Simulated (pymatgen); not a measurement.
# Sc₇Cl₁₂: powder lines when the lattice is scaled

Sc₇Cl₁₂, trigonal, space group R3̄ (No. 148); a = 13.071 Å and c = 9.005 Å (computed by DFT). Kinematic patterns for X-rays of 0.8266 Å, computed for this cell and for copies with all axes scaled by +0.5 % and +2.0 %.

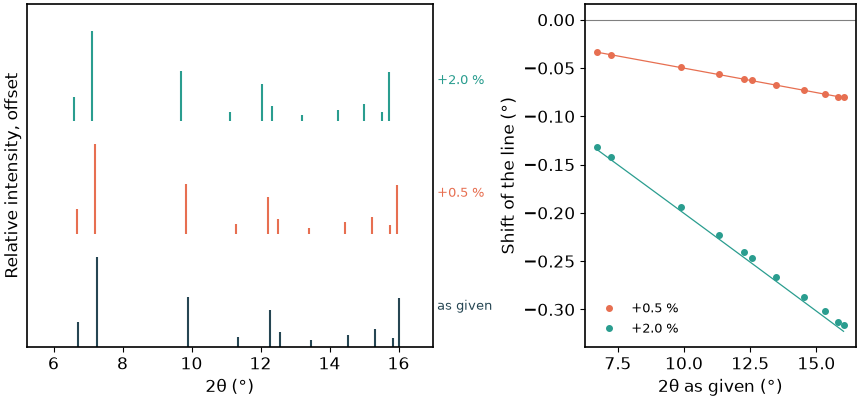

When every axis grows by 2.0 %, (101) at 6.72° moves by −0.13° and (131) at 16.03° by −0.32°. Differentiating Bragg's law gives Δ(2θ) = −2 tan θ · Δd/d (the curves on the right), so the same strain shifts lines at high angles most. That's why lattice constants are best taken from them. The structure is taken as given: this run doesn't tell whether it is the form that the compound takes at room conditions.

Measured cost of the runs behind these results (pymatgen, X-ray powder pattern, Sc7Cl12): 3 runs, 1.2 s each, on 1 thread of Arm Neoverse V2, shared host.
